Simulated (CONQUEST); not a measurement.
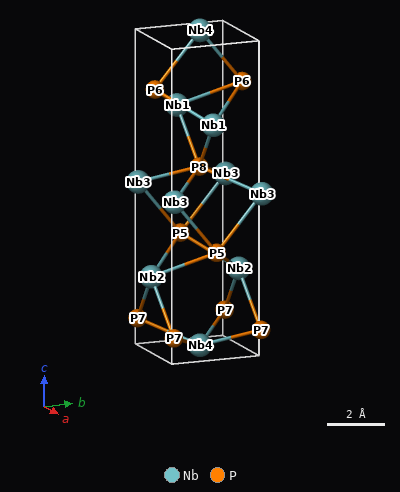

Fig. 1: The structure (ball-and-stick view of the cell of the calculation, seen slightly off an axis; atoms are numbered from 1 in the order of the input).

## Run report: NbP, band-structure run

- system: NbP (8 atoms in the cell)
- method: Kohn-Sham DFT of a periodic cell, BP86, PseudoDojo NC LDA, no spin polarisation (CONQUEST 1.3)

The structure derives from a Materials Project entry. It belongs to a series of runs on one base structure; here: atoms moved at random by about 0.15 A.

## Input
```
IO.Title NbP
IO.Coordinates coords.dat
IO.FractionalAtomicCoords T
IO.Iprint 2
IO.Iprint_init 1
General.NumberOfSpecies 2
General.PseudopotentialType hamann
General.DistanceUnits A
General.FunctionalType -106132
General.DifferentFunctional T
AtomMove.TypeOfRun static
AtomMove.FullStress T
Grid.GridCutoff 60
DM.SolutionMethod diagon
Diag.MPMesh F
Diag.kT 0.00183747
minE.SCTolerance 1e-6
Diag.SmearingType 1
Diag.MPOrder 2
SC.MaxIters 100
minE.SelfConsistent F
General.LoadRho T
Diag.KspaceLines T
Diag.NumKptLines 9
Diag.NumKpts 10
IO.writeDOS T
%block ChemicalSpeciesLabel
1 92.910 Nb
2 30.970 P
%endblock
%block Diag.KpointLines
0.000000 0.000000 0.000000
0.000000 0.500000 0.000000
0.000000 0.500000 0.000000
0.500000 0.500000 0.000000
0.500000 0.500000 0.000000
0.000000 0.000000 0.000000
0.000000 0.000000 0.000000
0.000000 0.000000 0.500000
0.000000 0.000000 0.500000
0.000000 0.500000 0.500000
0.000000 0.500000 0.500000
0.500000 0.500000 0.500000
0.500000 0.500000 0.500000
0.000000 0.000000 0.500000
0.000000 0.500000 0.000000
0.000000 0.500000 0.500000
0.500000 0.500000 0.000000
0.500000 0.500000 0.500000
%endblock
```

Command:
```bash
Conquest (self-consistent run, then this one in the same folder)
```

## Log
```
Simulation cell dimensions:     3.3498 A  x     3.3498 A  x    11.4802 A

      Atomic coordinates (A )
         Atom         X         Y         Z  Species
            1    0.0195    3.0025   16.1831        1
            2    3.1847    6.1676    5.3359        1
            3    0.0119    0.1975   11.1414        1
            4    3.1771    3.3627    0.2941        1
            5    0.0038    3.2620    7.3671        2
            6    3.1689    0.0968   18.2143        2
            7    0.0946    0.1138    1.7841        2
            8    3.2597    3.2790   12.6313        2
    Using
        This calculation includes non-local pseudopotentials,
         with a maximum core radius of      8.20847943

    Job title: NbP
    Job to be run: static calculation

    Ground state search:
      Support functions represented with PAO basis
      1:1 PAO to SF mapping
      Non-spin-polarised electrons
      Solving for the K matrix using diagonalisation
      Using order  2 Methfessel-Paxton smearing

    Integration grid size:     24 x   24 x   80

    Integration grid spacing:  0.140 A  x 0.140 A  x 0.144 A

    Number of species:  2
    --------------------------------------------------------
    |   #  mass (au)  Charge (e)  SF Rad (A )  NSF  Label  |
    --------------------------------------------------------
    |   1     92.910      13.000        4.592   13  Nb     |
    |   2     30.970       5.000        3.731    9  P      |
    --------------------------------------------------------

    LibXC version:  6. 2. 2
    Using the GGA functional Becke 88
    Using the GGA functional Perdew 86

           radial cut-off to be used is taken to be max PAO cut-off radius for this species:    8.208479

           greatest ang. mom. for making density from PAOs:  2

           radial cut-off to be used is taken to be max PAO cut-off radius for this species:    6.725484

           greatest ang. mom. for making density from PAOs:  2
    Minimum blocs/proc is      720. Maximum blocs/proc is      720
    set_atom_dens: In set_atomic_density, electrons :      72.000000000000
 matrix_size & matrix_size_padH =           88          88

    Screened ion int: energy:    -202.984610276138 Ha

          Harris-Foulkes Energy            :      -278.210493159445093 Ha
          GroundState Energy (kT --> 0)    :      -278.210514802027149 Ha
          Free Energy (E-TS)               :      -278.210522016221205 Ha
          DFT Total Energy                 :      -278.535930730753648 Ha
          Total number of electrons        :        72.000022694263237
      | Number of electrons      =        72.000023
      |* band energy as 2Tr[K.H] =       -66.360559964945821 Ha
      |  screened ion-ion energy =      -202.984610276138397 Ha
      |  Ha correction           =         3.597972120578060 Ha
      |  XC correction           =       -12.463295038938925 Ha
      | GS Energy with kT -> 0   =      -278.210514802027149 Ha
      | Free Energy as E-TS      =      -278.210522016221205 Ha
      |* Harris-Foulkes energy   =      -278.210493159445093 Ha
      |* DFT total energy        =      -278.535930730753648 Ha
      |  estimated accuracy      =         0.325437571308555 Ha
    get_E_and_F: Change in energy during last step of electronic optimisation:  0.00000E+00

    BIBLIOGRAPHY: Please consider citing the following references in the conquest.bib file

    CONQUEST:         Bowler2002pt, Miyazaki2004, Nakata2020
    Basis:            Bowler2019
    DM:               Bowler:2006xr
    Pseudopotentials: Hamann2013, Bowler2019
    XC references from LibXC:

    Warnings written to file Conquest_warnings; please check
```

## File coords.dat
```
    3.3498465090     0.0000000000     0.0000000000
    0.0000000000     3.3498465090     0.0000000000
    0.0000000000     0.0000000000    11.4802163520
8
  0.0030845000   0.4743045000   0.7459545000 1 T T T
  0.5030845000   0.9743045000   0.2459545000 1 T T T
  0.0018815000   0.0312035000   0.5135585000 1 T T T
  0.5018815000   0.5312035000   0.0135585000 1 T T T
  0.0005985000   0.5152935000   0.3395835000 2 T T T
  0.5005985000   0.0152935000   0.8395835000 2 T T T
  0.0149365000   0.0179815000   0.0822355000 2 T T T
  0.5149365000   0.5179815000   0.5822355000 2 T T T
```

## Summary

| quantity | value |
| --- | --- |
| outcome | converged |
| space group (tolerance 0.01 Å) | P1 (1) |
| electrons treated | 72 |
| Fermi energy of the self-consistent step | −5.965 eV |
| gap on the band path | 0.00 eV |
| hardware | 1 thread of AMD EPYC (Zen 5), 16 GiB of memory available, shared host |
| wall time | 6.2 s |
| peak memory | 0.3 GiB |

## Remarks

Settings chosen away from the usual ones: atoms moved at random by about 0.15 A. The settings depart from the standard set-up of this series, which can bear on the numbers. Further notes kept with the run: read_and_write: Functional in input file differs to pseudopotential but proceeding: -106132 -1012. Points of doubt noted for this run: output prints bohr positions as angstrom; potential of other functional; small atomic basis.
